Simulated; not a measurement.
# Ta: electrical resistivity against temperature

Ta (space group Im3̄m, No. 229), with a = 3.316 Å. Computed with PBE: phonons by linear response on 8 × 8 × 8 wavevectors and couplings interpolated to a 44 × 44 × 44 mesh, at the computed lattice constants.

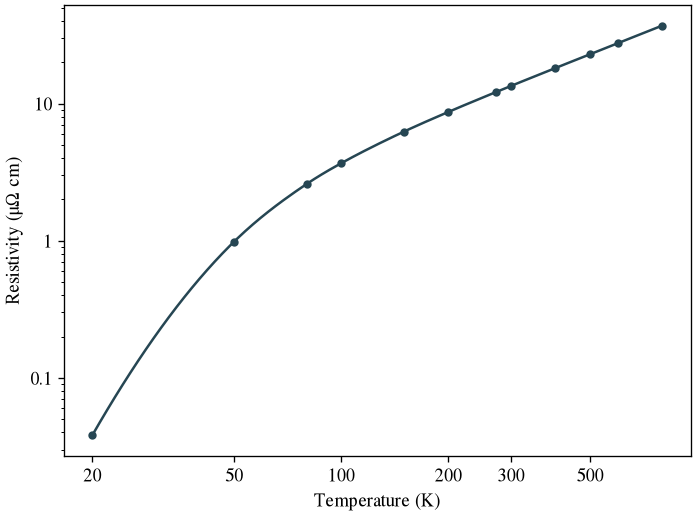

At 300 K scattering by phonons gives 13.4 μΩ cm. The measured value is 13.5 μΩ cm. Above room temperature the resistivity rises as T to the power 1.03, in proportion to T, as the number of phonons does. Between 20 and 50 K the resistivity rises as T to the power 3.5: fewer phonons are excited, and those that are scatter electrons through small angles. Impurities, defects and surfaces, which add to the resistivity of a real sample, are left out.

Spin–orbit coupling is left out; with Ta in the crystal it can change these values noticeably.

Measured cost: 9 min on 1 × NVIDIA GB200 (shared by up to 2 runs) with 16 threads of Arm Neoverse V2, shared host (DFPT phonons and electron-phonon coupling, PBE, Ta, 1 atom, k-mesh 24×24×24, cutoff 420 eV, q-mesh 8×8×8, dense mesh 44×44×44).
